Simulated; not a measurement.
# Na2WO4 (Fd-3m):H_O, thermodynamic levels from a 56-atom cell

Charge states of H_O in Na2WO4 (Fd-3m), set against the band edges. Model: a cell of 56 host atoms with 1 O taken out and 1 H put in.

Method: place-levels on PBEsol runs: charge-transition levels and formation energies with image-charge correction and potential alignment at the atomic sites; PAW set soft_1.

## (1) The starting structure

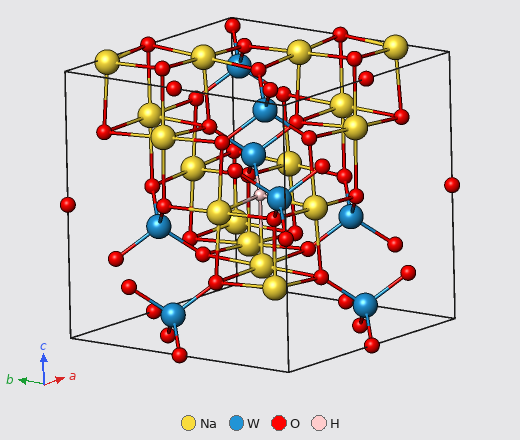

The starting structure, seen from a free direction (sodium yellow, tungsten blue, oxygen red, hydrogen pink). Bonds to atoms that aren't drawn are left out. Some periodic images of atoms are drawn too.

The cell holds 56 atoms: 16 Na, 8 W, 31 O and 1 H. Cell: a = 9.109 Å, b = 9.109 Å, c = 9.109 Å, α = 90.0°, β = 90.0°, γ = 90.0°. It derives from Na2WO4 (space group Fd-3m). Nearest the centre at fractional (0.387, 0.387, 0.387): H53 at 0.00 Å, W24 at 1.79 Å, Na9 at 2.39 Å, Na1 at 2.39 Å, Na5 at 2.39 Å, O42 at 2.92 Å, O47 at 2.92 Å, O52 at 2.92 Å.

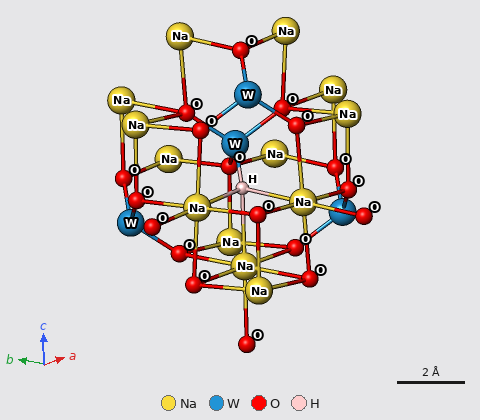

The atoms within 5 Å of the centre.

Known beforehand: the electronic dielectric constant, 2.86, and the static one, 6.10, from a response run on this crystal (DFPT, PBEsol) at that run's own cell.

The cell's shortest repeat is 9.1 Å.

## (2) What was run first

Levels follow from differences of total energies between charge states, each relaxed by itself.

Random displacements of about 0.05 Å break the site symmetry at the start, so that the relaxation can reach a distorted minimum if there is one. Forces are taken at the zone centre alone. The cell holds 1 electron more than the neutral one, with a uniform background that keeps it neutral on the whole.

The sampling was tested on the host first: at the k-points planned (1x1x1 Gamma-centred) its energy lies 0.003 eV an atom from the dense-mesh value, under the bound of 0.02 eV set for this test; that bounds the host's error, not the defect's.

One state's input; the others differ in charge, spin, start and seed, and in occupations where the table says so.

qm1.relax_smeared/input.yaml

```yaml
crystal:
  lattice:
    - [9.10882359, 0.0, 0.0]
    - [0.0, 9.10882359, 0.0]
    - [0.0, 0.0, 9.10882359]
  atoms:
    - { symbol: Na, position: [0.125, 0.375, 0.375] }
    - { symbol: Na, position: [0.125, 0.875, 0.875] }
[... 2 atom lines left out ...]
    - { symbol: Na, position: [0.375, 0.125, 0.375] }
[... 3 atom lines left out ...]
    - { symbol: Na, position: [0.375, 0.375, 0.125] }
[... 7 atom lines left out ...]
    - { symbol: W, position: [0.25, 0.25, 0.75] }
    - { symbol: W, position: [0.25, 0.75, 0.25] }
    - { symbol: W, position: [0.75, 0.25, 0.25] }
[... 4 atom lines left out ...]
    - { symbol: W, position: [0.5, 0.5, 0.5] }
    - { symbol: O, position: [0.36327612, 0.13672388, 0.63672388] }
    - { symbol: O, position: [0.36327612, 0.63672388, 0.13672388] }
[... 2 atom lines left out ...]
    - { symbol: O, position: [0.13672388, 0.36327612, 0.63672388] }
[... 1 atom line left out ...]
    - { symbol: O, position: [0.63672388, 0.36327612, 0.13672388] }
[... 2 atom lines left out ...]
    - { symbol: O, position: [0.13672388, 0.63672388, 0.36327612] }
    - { symbol: O, position: [0.63672388, 0.13672388, 0.36327612] }
[... 5 atom lines left out ...]
    - { symbol: O, position: [0.38672388, 0.11327612, 0.11327612] }
    - { symbol: O, position: [0.38672388, 0.61327612, 0.61327612] }
[... 2 atom lines left out ...]
    - { symbol: O, position: [0.11327612, 0.38672388, 0.11327612] }
[... 1 atom line left out ...]
    - { symbol: O, position: [0.61327612, 0.38672388, 0.61327612] }
[... 1 atom line left out ...]
    - { symbol: O, position: [0.11327612, 0.11327612, 0.38672388] }
[... 2 atom lines left out ...]
    - { symbol: O, position: [0.61327612, 0.61327612, 0.38672388] }
    - { symbol: H, position: [0.38672388, 0.38672388, 0.38672388] }
[... 2 atom lines left out ...]
    - { symbol: O, position: [0.88672388, 0.88672388, 0.38672388] }
  host:
    repeats: [1, 1, 1]
    atoms:
      - { symbol: Na, position: [0.125, 0.375, 0.375] }
      - { symbol: Na, position: [0.125, 0.875, 0.875] }
      # ... 54 more atoms of the perfect host
total_charge: -1
basis:
  ecutwfc: 420
  xc_grid: 2
hamiltonian:
  xc: pbesol
  pseudopotentials: { kind: paw, paw: { folder: soft_1 }, xc_functional: pbe }
kpoints:
  mp_grid: { grid: [1, 1, 1] }
scf:
  occupations: { method: fermi_dirac, width: 0.01 }
  max_iter: 60
output:
  forces: true
  charged_corrections:
    epsilon: 2.86
    static_epsilon: 6.1
    defect_position: [0.386724, 0.386724, 0.386724]
relax:
  f_tol: 0.01
  max_steps: 80
  random_displacement: { amplitude: 0.05, seed: 7064 }
checkpoint:
  write: "../qm1.relax_smeared.run"
  compress: false
  write_wavefunctions: true
  write_every: 100000
```

Launch:

```
> dft run input.yaml --threads 4 --pin off --max-ram 7536MiB --backend cpu --events-out ev --progress --plain --runs-dir out
```

The run of this state that the levels use, under PBEsol:

qm1.point/input.yaml

```yaml
crystal:
  checkpoint: "../qm1.relax_smeared.run"
  host: checkpoint
total_charge: -1
basis:
  ecutwfc: 420
  xc_grid: 2
hamiltonian:
  xc: pbesol
  pseudopotentials: { kind: paw, paw: { folder: soft_1 }, xc_functional: pbe }
kpoints:
  mp_grid: { grid: [1, 1, 1] }
scf:
  occupations: { method: fermi_dirac, width: 0.01 }
  max_iter: 60
output:
  forces: true
  eigenvalues: true
  charged_corrections:
    epsilon: 2.86
    static_epsilon: 6.1
    defect_position: [0.386724, 0.386724, 0.386724]
  eigenstates: { localisation: true }
  populations: true
  band_densities: [{ bands: [v1, v1] }, { bands: [c1, c1] }]
  write_density: true
  write_potential: true
  volumetric_format: npy
checkpoint:
  read: "../qm1.relax_smeared.run"
  write: "../qm1.point.run"
  compress: false
  write_wavefunctions: false
  write_every: 100000
```

Relaxations under PBEsol at the zone centre alone; times on 4 threads of Arm Neoverse V1, shared host:

| charge | moment (μB) | occupations | outcome | steps | largest displacement against the far atoms (Å) | time |
| --- | --- | --- | --- | --- | --- | --- |
| −1 | 0 | fermi-dirac | converged | 15 | 1.75 | 71 s |
| +1 | 0 | fermi-dirac | converged | 8 | 0.19 | 36 s |

Single points under PBEsol at the zone centre alone; times on 4 threads of Arm Neoverse V1, shared host:

```
charge  moment (μB)  occupations    outcome   time
    −1            0  fermi-dirac  converged  4.4 s
    +1            0  fermi-dirac  converged  4.4 s
```

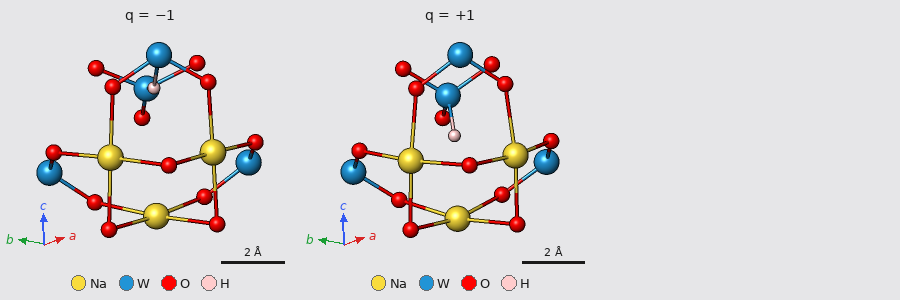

The structures near the centre after relaxation with PBEsol, by charge.

Distances (Å) from H53 to the nearest atoms after relaxation with PBEsol:

| charge | moment (μB) | 1. | 2. | 3. | 4. | 5. | 6. |
| --- | --- | --- | --- | --- | --- | --- | --- |
| −1 | 0 | W 1.84 | W 2.02 | O 2.32 | O 2.32 | O 2.38 | O 2.38 |
| +1 | 0 | W 1.74 | Na 2.70 | Na 2.70 | Na 2.70 | O 2.81 | O 2.81 |

## (3) place-levels, PBEsol

A charged cell interacts with its images and the background, and its potential has another zero than the host's. place-levels removes the first by a point-charge model, screened by the static dielectric constant since the ions have relaxed around the charge, and the second by comparing potentials at atoms far from the defect.

The host is a run of the defect-free crystal in the same cutoffs, grids and k-points, so that basis and sampling errors cancel in part in the differences. Its band edges come from a run of the primitive cell that searches the zone for them. Chemical potentials are energies per atom of O (O2 molecule) and H (H2 molecule), run with the same functional and cutoff.

levels.point.yaml

```yaml
host:
  run: host.point.run
  levels_from: { run: edges.point.run }
states: [qm1.point.run, qp1.point.run]
geometry_from:
  qm1.point.run: qm1.relax_smeared.run
  qp1.point.run: qp1.relax_smeared.run
  host.point.run: host.relax.run
chemical_potentials:
  O:
    energy: -558.291301
    dataset: <sha256 of the dataset>
  H:
    energy: -15.609228
    dataset: "<sha256 of the dataset>"
epsilon: 2.86
static_epsilon: 6.1
vertical:
  - { from: qm1.point.run, to: qm1.point_neutral.run }
  - { from: qp1.point.run, to: qp1.point_neutral.run }
```

Launch:

```
> dft place-levels levels.point.yaml -- --threads 4 --pin off --max-ram 7536MiB
```

Numbers of over 12 decimals in the logs are rounded to 6 here.

What it wrote:

```text
[... repeated set-up lines and file paths are left out, and long positions are rounded to six places ...]
(+1/-1) 3.935 eV above the valence edge, 1.042 eV under the conduction edge
formation energy of charge +1: +1.782 eV with the Fermi level at the valence edge
formation energy of charge -1: +9.653 eV with the Fermi level at the valence edge
vertical -1 to 0: no energy, since no alignment is typed
  the change from vertical[0].from (qm1.point.run) to vertical[0].to (qm1.point_neutral.run): by its potential at epsilon 2.86 it stands at 0.472 0.470 0.513, with an rms radius of about 2.3 Å (1.3 1.3 1.4 Å across the planes of the cell's vectors); [...]
vertical +1 to 0: no energy, since no alignment is typed
  the change from vertical[1].from (qp1.point.run) to vertical[1].to (qp1.point_neutral.run): by its potential at epsilon 2.86 it stands at 0.496 0.495 0.496, with an rms radius of about 2.3 Å (1.3 1.3 1.3 Å across the planes of the cell's vectors); [...]
  edges by pbesol of host.levels_from (edges.point.run), its mesh sampled to repeats of 32.20 Å (the valence edge -0.005 eV and the conduction edge -0.003 eV from those of the host's own run), gap 4.977 eV; the host is sampled to repeats of 9.11 Å
  the defect's cells are sampled to repeats of 9.11 Å, like sampling
  charge +1: -123121.2013 eV with its correction of +0.256 eV, at epsilon 6.1, aligned at sites: -0.1120 eV, mean over 29 atomic sites at or beyond 4.55 Å from the defect at [0.3867, 0.3867, 0.3867], with +0.000000 for the charge's moments and without [...]
  charge -1: -123104.7978 eV with its correction of +0.379 eV, at epsilon 6.1, aligned at sites: -0.0111 eV, mean over 29 atomic sites at or beyond 4.55 Å from the defect at [0.3867, 0.3867, 0.3867], with +0.000000 for the charge's moments and without [...]
  of states[1] (qp1.point.run): its only k-point is the zone centre, where a defect's energies can be off by tenths of an eV or more: see "From the zone centre to a mesh" in the quickstart
  of states[0] (qm1.point.run): its only k-point is the zone centre, where a defect's energies can be off by tenths of an eV or more: see "From the zone centre to a mesh" in the quickstart; [...]
  of vertical[0].from (qm1.point.run): its only k-point is the zone centre, where a defect's energies can be off by tenths of an eV or more: see "From the zone centre to a mesh" in the quickstart; [...]
  of vertical[0].to (qm1.point_neutral.run): its only k-point is the zone centre, where a defect's energies can be off by tenths of an eV or more: see "From the zone centre to a mesh" in the quickstart; [...]
  of vertical[1].from (qp1.point.run): its only k-point is the zone centre, where a defect's energies can be off by tenths of an eV or more: see "From the zone centre to a mesh" in the quickstart
  vertical[1].to (qp1.point_neutral.run): levels filled in part (TS 0.018 eV): its energy is of no whole electron's
  of vertical[1].to (qp1.point_neutral.run): its only k-point is the zone centre, where a defect's energies can be off by tenths of an eV or more: see "From the zone centre to a mesh" in the quickstart; stability_check_not_made
```

Wall time 0.31 s (4 threads of Arm Neoverse V1, shared host).

Levels between the charges placed, in eV above the valence top:

|  | gap (eV) | (+1/−1) |
| --- | --- | --- |
| PBEsol | 4.98 | 3.94 |

Corrections by state:

```
charge  moment (μB)  image terms and alignment (eV)  band filling (eV)  ε used  over the lowest of its charge, as the program ranks them, band filling apart (eV)
    +1          0.0                           0.256                  -    6.10                                                                              0.000
    −1          0.0                           0.379                  -    6.10                                                                              0.000
```

The charged structures listed were also run neutral, and place-levels reads from each pair, by the potential or the spins, how wide the charge is by which they differ; that can be the carrier of either run.

```csv
charge,rms radius (Å),spread where it is widest against the cell (Å),wide from (Å),reading
+1,2.3,1.31,1.58,narrow
−1,2.3,1.38,1.58,narrow
```

The neutral runs of these pairs need not share the spin of the lowest neutral state, and very wide values only mean spread over the cell.

From the program's caveats on the states, each cut to its opening words:

- charge +1, −1: its only k-point is the zone centre, where a defect's energies can be off by tenths of an eV or more
- charge −1: its alignment with the host at atomic sites is doubtful: the mean over the far sites moves by +0.1709 eV from their farther parts to their nearer, more than [...]
- charge −1: its displacements don't fall off away from the defect: farther atoms stand 0.053 Å off the host's places

Chemical potentials of the elements' reference phases, run alike. Formation energies (elemental references), with the Fermi level at the valence top and at the conduction bottom (gap 4.98 eV):

```
charge  at valence top (eV)  at conduction bottom (eV)  correction included (eV)
    +1                 1.78                       6.76                      0.26
    −1                 9.65                       4.68                      0.38
```

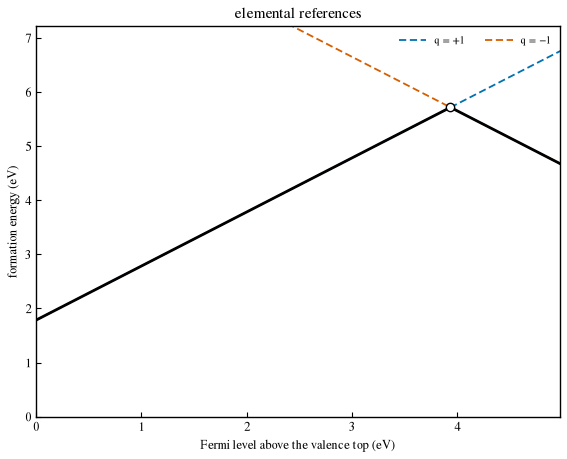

Formation energy against Fermi level; the thick line follows the lowest charge state and circles mark the transition levels.

## (4) What came out

- gap of the host: 4.98 eV (PBEsol)
- level (plus 1/minus 1): 3.94 eV above the valence top
- lowest of the charges placed, just above the valence top (0.02 eV): +1
- lowest of the charges placed, just below the conduction bottom (0.02 eV): −1
- lowest formation energy at mid-gap of the charges run, elemental references: 4.27 eV

Of the charges placed (−1 and +1), the lowest changes at 3.94 eV (+1/−1) above the valence top, in a gap of 4.98 eV. Charge 0 is missing from the list. Charges above +1 and below −1 were not placed, so these runs say nothing of levels that involve them. States placed: +1 at 0 μB; −1 at 0 μB. Other spin states or structures, where not listed, weren't placed. At charge −1 the atom put in ends up to 1.7 Å from its starting place, so the name tells the start alone and the levels can join different sites. H is taken at its element; compounds, which aren't counted here, bound the chemical potentials and would shift these formation energies. The program doubts the alignment of potentials for at least one state, a sign that the cell is small. Limits: sampling at the zone centre alone can move energies of charged and open-shell states by tenths of an eV or more in cells of this size; PBEsol makes the gap too small and tends to spread out bound carriers; where a gas molecule sets a chemical potential or the host's formation energy, its binding is uncorrected; spin–orbit coupling, which can matter with heavy atoms, is left out.

[Logs are printed without paths, hosts, clocks, repeated set-up lines and the standing remarks that a program may print on its own settings, such as how far it seeks lower states.]

[Hosts, paths, dates, database ids (printed as entryN), source tags and the programs' standing remarks are cut or masked in the printed files.]

[Where a table of states has a column of steps, it counts the stored structures, which are thinned; the runs took as many ionic steps or more.]

[A defect's name tells the site on which it was built; relaxed atoms can leave that site.]

[For some hosts the program warned that the k-mesh of the response run may be too coarse for force constants and the static dielectric constant; such warnings are not shown here.]
